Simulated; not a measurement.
Run report: HfIr₃, geometry relaxation (part 1 of 2)

- system: HfIr₃ (Cmmm, 8 atoms in the cell)
- method: DFT PBEsol, scalar-relativistic, plane waves, PAW, no spin polarisation

The structure derives from a Materials Project entry. It belongs to a series of runs on one base structure; here: 2 of 8 Ir sites taken by Hf, cell and atoms relaxed. Figures and captions count atoms from 1; the log counts them from 0 in places.

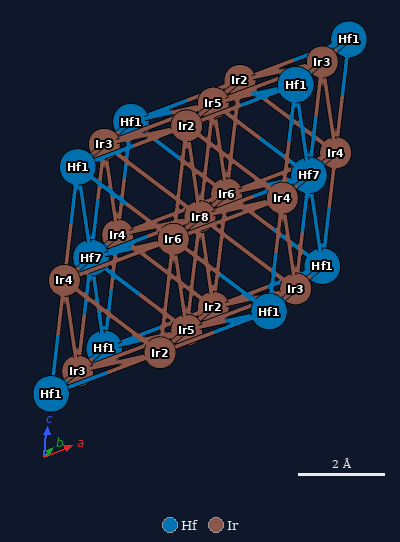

**Figure 1.** The input geometry (ball-and-stick view of the cell of the calculation, seen slightly off an axis; atoms are numbered from 1 in the order of the input). Near neighbours in the crystal (not all of them lie inside the picture): Hf has 2 Hf at 2.81 Å and 10 Ir at 2.81 Å; Ir has 2 Hf at 2.81 Å and 10 Ir at 2.81 Å; Ir has 4 Hf at 2.81 Å and 8 Ir at 2.81 Å.

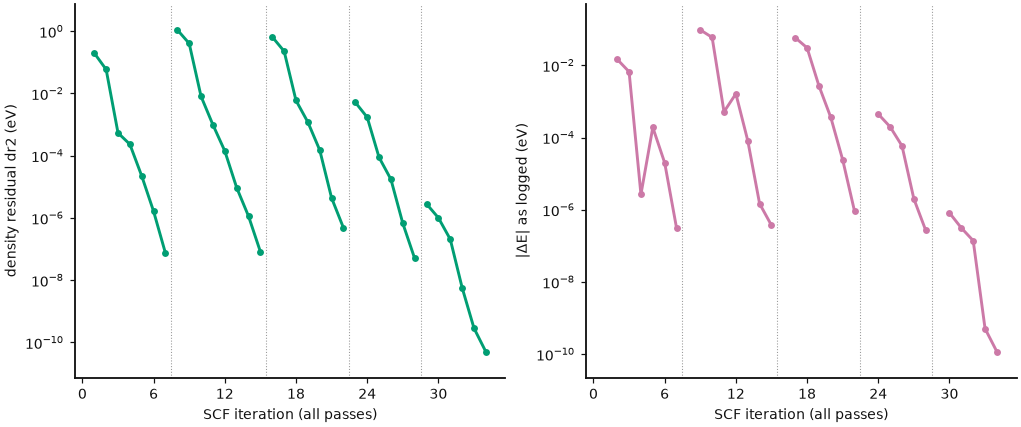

**Figure 2.** Convergence of the self-consistent field: density residual dr2 and size of the energy change against the SCF iteration. The dotted lines part the SCF passes of the relaxation: geometry steps, rejected trials and re-solves on a re-selected basis. The 5 passes take 6 to 8 iterations each, 34 in all.

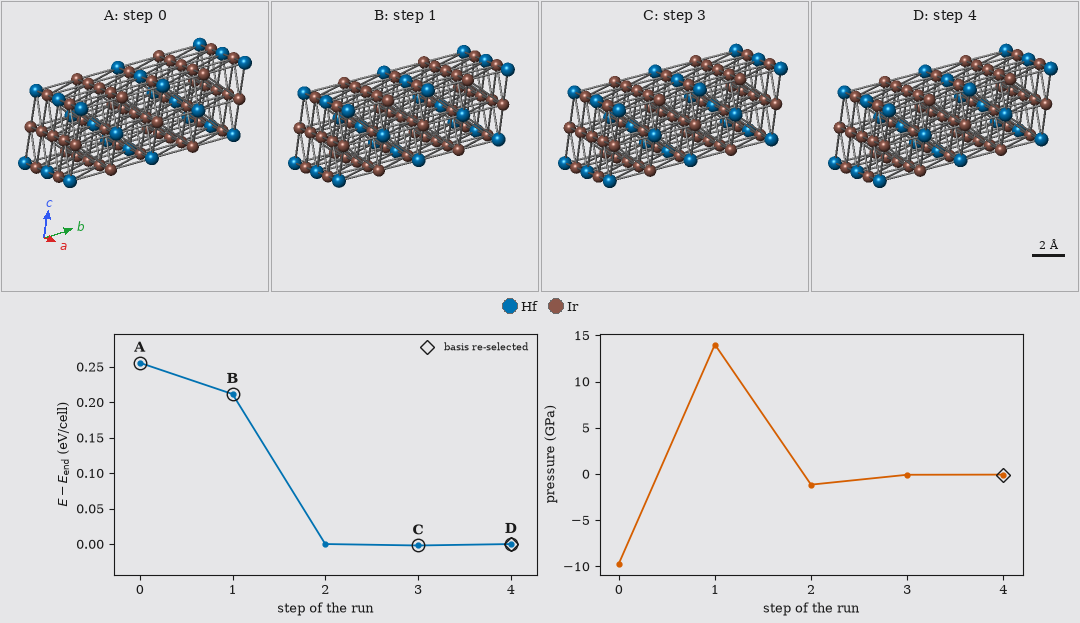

**Figure 3.** Frames of the relaxation (ball-and-stick view of the cell of the calculation, repeated 2 × 2 × 1, seen slightly off an axis) above the curves, on which the letters mark them (the first geometry is step 0 here and step 1 in the log).

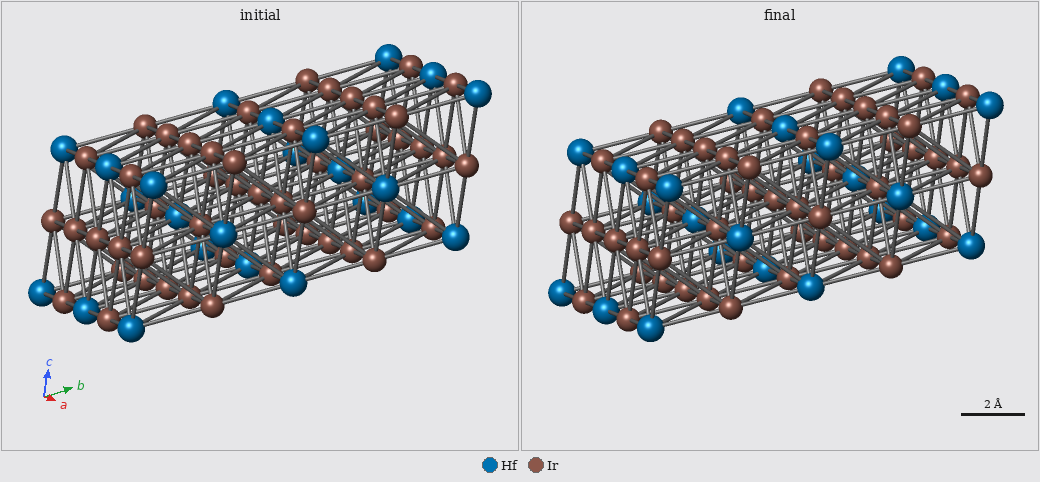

**Figure 4.** Before (left) and after (right) the relaxation, at one scale (ball-and-stick view of the cell of the calculation, repeated 2 × 2 × 1, seen slightly off an axis). No atom moves by more than 0.005 Å relative to the cell. The volume changes by −3.3 %, with a 5.625 → 5.585 Å (−0.7 %), b = c 5.625 → 5.528 Å (−1.7 %), α 60.0° → 61.9°, β 60.0° → 59.7°, γ 60.0° → 59.7°. Among the contacts that change: Hf1–Ir3 2.812 → 2.764 Å, Ir2–Ir3 2.812 → 2.764 Å, Ir2–Ir8 2.812 → 2.845 Å, Hf1–Hf7 2.812 → 2.845 Å. The space group stays Cmmm (No. 65). Over 3 geometry steps the energy falls by 0.258 eV per cell of the calculation. All forces vanish by symmetry, so only the cell relaxes. The pressure goes from −9.72 to −0.07 GPa. A last SCF at the same geometry on a re-selected plane-wave basis shifts the energy by +2.0 meV per cell of the calculation. (Atoms are counted from 1 in the order of the input.)

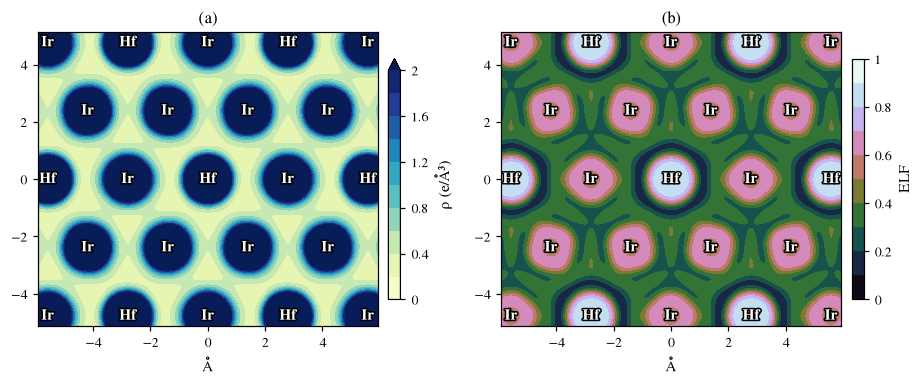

**Figure 5.** (a) valence pseudo-density; (b) ELF on the (001) plane of the calculation cell. Atoms in the plane: Hf and Ir. Hf–Ir (2.76 Å): the density is about 0.37 e/Å³ at the midpoint; the ELF is about 0.30 at the midpoint (no localised pair between them). Ir–Ir (2.76 Å): ρ at the midpoint is about 0.42 e/Å³; the ELF is about 0.35 at the midpoint (no localised pair between them). Away from the nuclei the density in this plane falls to 0.28 e/Å³ at its lowest. The strong features right at Hf and Ir lie inside the PAW spheres (semicore, d or f shells) and say nothing about bonding. The fields are those of the smooth PAW valence density.

These pictures come from the run below.

## Input
```yaml
crystal:
  lattice:
    - [-3.9772085551, 3.9772085551, 0.0]
    - [-3.9772085551, 0.0, 3.9772085551]
    - [0.0, 3.9772085551, 3.9772085551]
  atoms:
    - { symbol: Hf, position: [0.0, 0.0, 0.0] }
    - { symbol: Ir, position: [0.5, 0.0, 0.0] }
    - { symbol: Ir, position: [0.0, 0.5, 0.0] }
    - { symbol: Ir, position: [0.0, 0.0, 0.5] }
    - { symbol: Ir, position: [0.5, 0.5, 0.0] }
    - { symbol: Ir, position: [0.5, 0.0, 0.5] }
    - { symbol: Hf, position: [0.0, 0.5, 0.5] }
    - { symbol: Ir, position: [0.5, 0.5, 0.5] }
basis:
  ecutwfc: 420
kpoints:
  mp_grid: { grid: [8, 8, 8] }
hamiltonian:
  xc: pbesol
scf:
  occupations: { method: gaussian, width: 0.1 }
output:
  forces: true
  stress: true
  eigenvalues: true
  write_density: true
  write_potential: true
  elf: true
  volumetric_format: npy
relax:
  adjacent_minimum: "off"
  f_tol: 0.015
  max_steps: 60
  cell: { stress_tol: 0.15 }
```

Launch command:
```bash
dft run input.yaml --threads 1 --pin off --max-ram 2560MiB --backend cpu --events-out ev --progress --plain --runs-dir out
```

## Output
```
Engine: dft, x86_64-unknown-linux-gnu
Pseudopotentials: kind: paw
Pseudopotential: Hf, paw, valence charge 26, recommended cutoff 420 eV (normal), Hf.paw
Pseudopotential: Ir, paw, valence charge 17, recommended cutoff 420 eV (normal), Ir.paw
Functional definition: PBEsol
  exchange = pbesol_x
  correlation = pbesol_c
Crystal: 8 atoms, lattice volume = 125.824 Å³
Basis set: ecut = 420 eV, 2445 PW (Γ), exchange–correlation on 80×80×80 points (8 copies of the dense FFT grid, shifted against one another)
Bands: 93, of which v1, the nominal top of the filled ones, is band 77 counted from 1 (76 counted from 0)
Symmetry: 16 space group operations
Space group: Cmmm (ITA 65), of the structure as read, at distance tolerance 5.0e-5 Å
k-points: 95 of 512
Non-local potential: Hf, projectors of the file, l = 0: 3, l = 1: 2, l = 2: 2, l = 3: 3
Non-local potential: Ir, projectors of the file, l = 0: 3, l = 1: 2, l = 2: 2, l = 3: 1
PAW form: soft (Blöchl's): semilocal exchange-correlation on the pseudo side does not see the compensation charge
PAW frozen core: Hf, regenerated for the run's functional, and the local potential with it (the file was generated under x = pbe(κ = 0.804, μ = 0.2195149727645171), c = pbe(β = 0.06672455060314922))
PAW frozen core: Ir, regenerated for the run's functional, and the local potential with it (the file was generated under x = pbe(κ = 0.804, μ = 0.2195149727645171), c = pbe(β = 0.06672455060314922))
PAW one-centre angular grid: Hf, 590 points (default); XC on 64 Gauss nodes
PAW one-centre angular grid: Ir, 590 points (default); XC on 64 Gauss nodes
Initial density: superposition of atomic densities (neutral atoms: chi_scale 0, normalization atom), corrected by the library's trained network
Initial wavefunctions: pseudopotential atomic-orbital guess
Functional: x = pbesol(κ = 0.804, μ = 0.12345679012345678), c = pbesol(β = 0.046)
SCF iter   1: F=—  HF=-101994.224388 eV  |F-HF|=—  |Δ(HF+E_count)|=         —  Δρ=1.02e-2  dr2=1.99e-1  ethr=1.77e-3  ⟨swp⟩=4.6  Hψ=25330  notcnv=0  defer=53
preconditioner: auto → Kerker (q_TF=auto, 2.822 Å⁻¹)  [metal: Δε(μ)=0.005 eV  Ē_g=11.987 eV  σ=0.100 eV  W_gap=0.03  n_scr=58 (ndim 8)  ℏωp=33.4 eV  f_vac=0.000  D(μ)=4.74/eV (n_scr^D=26)]
SCF iter   2: F=—  HF=-101994.209712 eV  |F-HF|=—  |Δ(HF+E_count)|=   1.47e-2  Δρ=5.35e-3  dr2=5.92e-2  ethr=1.29e-4  ⟨swp⟩=1.0  Hψ=10165  notcnv=0  defer=160
SCF iter   3: F=—  HF=-101994.203072 eV  |F-HF|=—  |Δ(HF+E_count)|=   6.64e-3  Δρ=7.06e-4  dr2=5.42e-4  ethr=3.85e-5  ⟨swp⟩=1.9  Hψ=9324  notcnv=0  defer=160
SCF iter   4: F=—  HF=-101994.203069 eV  |F-HF|=—  |Δ(HF+E_count)|=   2.66e-6  Δρ=3.19e-4  dr2=2.33e-4  ethr=3.52e-7  ⟨swp⟩=2.4  Hψ=14988  notcnv=0  defer=160
SCF iter   5: F=—  HF=-101994.202878 eV  |F-HF|=—  |Δ(HF+E_count)|=   1.91e-4  Δρ=1.12e-4  dr2=2.23e-5  ethr=1.52e-7  ⟨swp⟩=2.1  Hψ=14781  notcnv=0  defer=160
SCF iter   6: F=—  HF=-101994.202858 eV  |F-HF|=—  |Δ(HF+E_count)|=   2.00e-5  Δρ=3.72e-5  dr2=1.63e-6  ethr=1.45e-8  ⟨swp⟩=2.1  Hψ=10536  notcnv=0  defer=160
SCF iter   7: F=-101994.202858 eV  HF=-101994.202858 eV  |F-HF|=5.44e-8  |Δ(HF+E_count)|=   3.13e-7  Δρ=5.89e-6  dr2=7.36e-8  ethr=6.49e-11  ⟨swp⟩=10.1  Hψ=60252  notcnv=0
SCF 1 converged in 7 iterations: F = -101994.202858 eV  dr2 = 7.36e-8
  greatest PAW one-centre occupation: 1.000 electrons in one spin orbital (limit 2), on the Ir atom at site 5 (counted from 0), in its partial waves of l = 0
relax step   1: F+E_penalty+E_count = -101994.20285756 eV  Δ(F+E_penalty+E_count) = +0.000e0 eV  max|allowed force component| = 3.276e-28 eV/Å  Δτ_max = 0.0000 Å  P = -9.716 GPa  Ω = 125.824 Å³  (7 SCF iters, dr2 threshold 1.00e-7 eV, accepted)
Crystal: 8 atoms, lattice volume = 116.604 Å³
Basis set: ecut = 420 eV, 2281 PW (Γ), exchange–correlation on 80×80×80 points (8 copies of the dense FFT grid, shifted against one another)
Initial density: handed on by an earlier stage of this run
Initial wavefunctions: those handed on with the density
iter 1 solved again at ethr=7.20e-4 eV; its pass at ethr=3.10e-3 eV (dr2=1.11e0 eV) is discarded
SCF iter   1: F=—  HF=-101994.404628 eV  |F-HF|=—  |Δ(HF+E_count)|=         —  Δρ=1.79e-2  dr2=1.11e0  ethr=7.20e-4  ⟨swp⟩=2.1  Hψ=38864  notcnv=0
preconditioner: auto → Kerker (q_TF=auto, 2.858 Å⁻¹)  [metal: Δε(μ)=0.021 eV  Ē_g=12.489 eV  σ=0.100 eV  W_gap=0.12  n_scr=58 (ndim 8)  ℏωp=34.7 eV  f_vac=0.000  D(μ)=3.98/eV (n_scr^D=26)]
SCF iter   2: F=—  HF=-101994.308469 eV  |F-HF|=—  |Δ(HF+E_count)|=   9.62e-2  Δρ=1.03e-2  dr2=4.05e-1  ethr=7.19e-4  ⟨swp⟩=1.1  Hψ=8866  notcnv=0
SCF iter   3: F=—  HF=-101994.249183 eV  |F-HF|=—  |Δ(HF+E_count)|=   5.93e-2  Δρ=1.95e-3  dr2=8.06e-3  ethr=2.63e-4  ⟨swp⟩=2.0  Hψ=15476  notcnv=0
SCF iter   4: F=—  HF=-101994.248666 eV  |F-HF|=—  |Δ(HF+E_count)|=   5.17e-4  Δρ=1.25e-3  dr2=9.84e-4  ethr=5.24e-6  ⟨swp⟩=2.1  Hψ=16494  notcnv=0
SCF iter   5: F=—  HF=-101994.247033 eV  |F-HF|=—  |Δ(HF+E_count)|=   1.63e-3  Δρ=3.43e-4  dr2=1.42e-4  ethr=6.39e-7  ⟨swp⟩=3.0  Hψ=16504  notcnv=0
SCF iter   6: F=—  HF=-101994.246950 eV  |F-HF|=—  |Δ(HF+E_count)|=   8.26e-5  Δρ=1.01e-4  dr2=9.43e-6  ethr=9.19e-8  ⟨swp⟩=2.1  Hψ=15715  notcnv=0
SCF iter   7: F=—  HF=-101994.246948 eV  |F-HF|=—  |Δ(HF+E_count)|=   1.47e-6  Δρ=3.09e-5  dr2=1.14e-6  ethr=6.13e-9  ⟨swp⟩=2.1  Hψ=14571  notcnv=0
SCF iter   8: F=-101994.246948 eV  HF=-101994.246948 eV  |F-HF|=5.91e-8  |Δ(HF+E_count)|=   3.70e-7  Δρ=7.38e-6  dr2=8.20e-8  ethr=5.19e-10  ⟨swp⟩=12.2  Hψ=85352  notcnv=0
SCF 2 converged in 8 iterations: F = -101994.246948 eV  dr2 = 8.20e-8
relax step   2: F+E_penalty+E_count = -101994.24694797 eV  Δ(F+E_penalty+E_count) = -4.409e-2 eV  max|allowed force component| = 2.635e-28 eV/Å  Δτ_max = 0.0000 Å  P = +14.007 GPa  Ω = 116.604 Å³  energy of the carried Pulay correction = +3.818e-3 eV  (8 SCF iters, dr2 threshold 8.00e-7 eV, accepted)
Crystal: 8 atoms, lattice volume = 122.165 Å³
Basis set: ecut = 420 eV, 2401 PW (Γ), exchange–correlation on 80×80×80 points (8 copies of the dense FFT grid, shifted against one another)
iter 1 solved again at ethr=4.27e-4 eV; its pass at ethr=3.10e-3 eV (dr2=6.57e-1 eV) is discarded
SCF iter   1: F=—  HF=-101994.550761 eV  |F-HF|=—  |Δ(HF+E_count)|=         —  Δρ=1.31e-2  dr2=6.58e-1  ethr=4.27e-4  ⟨swp⟩=1.9  Hψ=38922  notcnv=0
preconditioner: auto → Kerker (q_TF=auto, 2.836 Å⁻¹)  [metal: Δε(μ)=0.004 eV  Ē_g=12.095 eV  σ=0.100 eV  W_gap=0.02  n_scr=58 (ndim 8)  ℏωp=33.9 eV  f_vac=0.000  D(μ)=7.40/eV (n_scr^D=64)]
SCF iter   2: F=—  HF=-101994.492218 eV  |F-HF|=—  |Δ(HF+E_count)|=   5.85e-2  Δρ=7.27e-3  dr2=2.28e-1  ethr=4.27e-4  ⟨swp⟩=1.1  Hψ=8845  notcnv=0
SCF iter   3: F=—  HF=-101994.461578 eV  |F-HF|=—  |Δ(HF+E_count)|=   3.06e-2  Δρ=1.50e-3  dr2=5.96e-3  ethr=1.48e-4  ⟨swp⟩=2.1  Hψ=12487  notcnv=0
SCF iter   4: F=—  HF=-101994.458868 eV  |F-HF|=—  |Δ(HF+E_count)|=   2.71e-3  Δρ=1.05e-3  dr2=1.20e-3  ethr=3.87e-6  ⟨swp⟩=2.2  Hψ=16246  notcnv=0
SCF iter   5: F=—  HF=-101994.458507 eV  |F-HF|=—  |Δ(HF+E_count)|=   3.61e-4  Δρ=3.18e-4  dr2=1.52e-4  ethr=7.81e-7  ⟨swp⟩=2.0  Hψ=15527  notcnv=0
SCF iter   6: F=—  HF=-101994.458483 eV  |F-HF|=—  |Δ(HF+E_count)|=   2.43e-5  Δρ=5.65e-5  dr2=4.39e-6  ethr=9.87e-8  ⟨swp⟩=2.1  Hψ=12584  notcnv=0
SCF iter   7: F=-101994.458481 eV  HF=-101994.458482 eV  |F-HF|=5.65e-7  |Δ(HF+E_count)|=   9.12e-7  Δρ=1.61e-5  dr2=4.81e-7  ethr=5.19e-10  ⟨swp⟩=12.4  Hψ=89781  notcnv=0
SCF 3 converged in 7 iterations: F = -101994.458481 eV  dr2 = 4.81e-7
relax step   3: F+E_penalty+E_count = -101994.45848105 eV  Δ(F+E_penalty+E_count) = -2.115e-1 eV  max|allowed force component| = 1.014e-28 eV/Å  Δτ_max = 0.0000 Å  P = -1.157 GPa  Ω = 122.165 Å³  energy of the carried Pulay correction = +1.471e-3 eV  (7 SCF iters, dr2 threshold 8.00e-7 eV, accepted)
Crystal: 8 atoms, lattice volume = 121.710 Å³
Basis set: ecut = 420 eV, 2393 PW (Γ), exchange–correlation on 80×80×80 points (8 copies of the dense FFT grid, shifted against one another)
iter 1 solved again at ethr=3.43e-6 eV; its pass at ethr=3.10e-3 eV (dr2=5.28e-3 eV) is discarded
```

The PBEsol cell relaxation behind this (8 atoms in its input) took 4.1 min on one thread of Intel Xeon 6975P-C (Granite Rapids), with a peak memory of 1 GiB. The host was shared, so the time is rough. The program was a development build.
